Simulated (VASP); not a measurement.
# Fe₂B: density of states, spin by spin

Fe₂B in the tetragonal space group I4/mcm, a = 5.063 Å and c = 4.249 Å. Computed with SCAN in VASP (10 × 10 × 10 k-points). The cell was relaxed with SCAN. Zero is the Fermi level. The minority spin is drawn downwards.

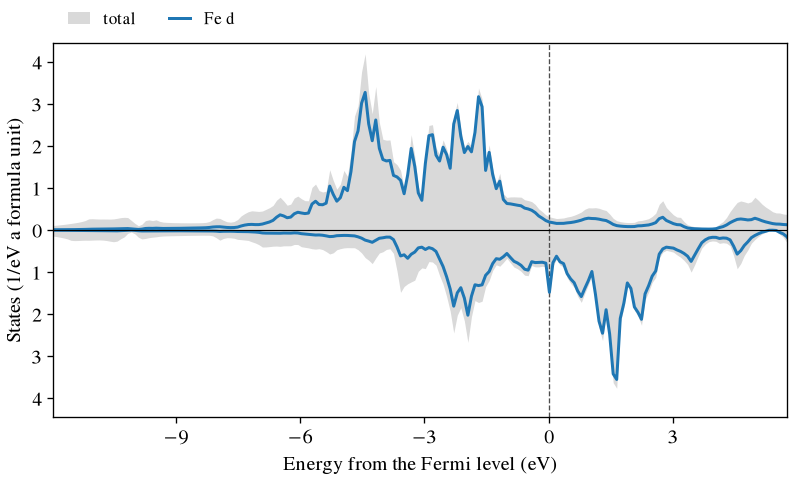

The two spins differ by 4.59 electrons a formula unit: a spin moment of 4.59 μB. Centres of the Fe d states: −2.8 eV for the majority spin and 0.1 eV for the minority spin, so exchange splits them by 2.9 eV. Of the few simple magnetic orders tried, parallel moments have the lowest energy. The curves by orbital count only what lies inside spheres round the atoms.

Run time: 5.8 min on 8 MPI ranks of AMD EPYC 7R43 (Zen 3), shared host (VASP, SCF and DOS, SCAN, spin-polarised, Fe2B, 6 atoms, k-mesh 10×10×10, cutoff 420 eV).
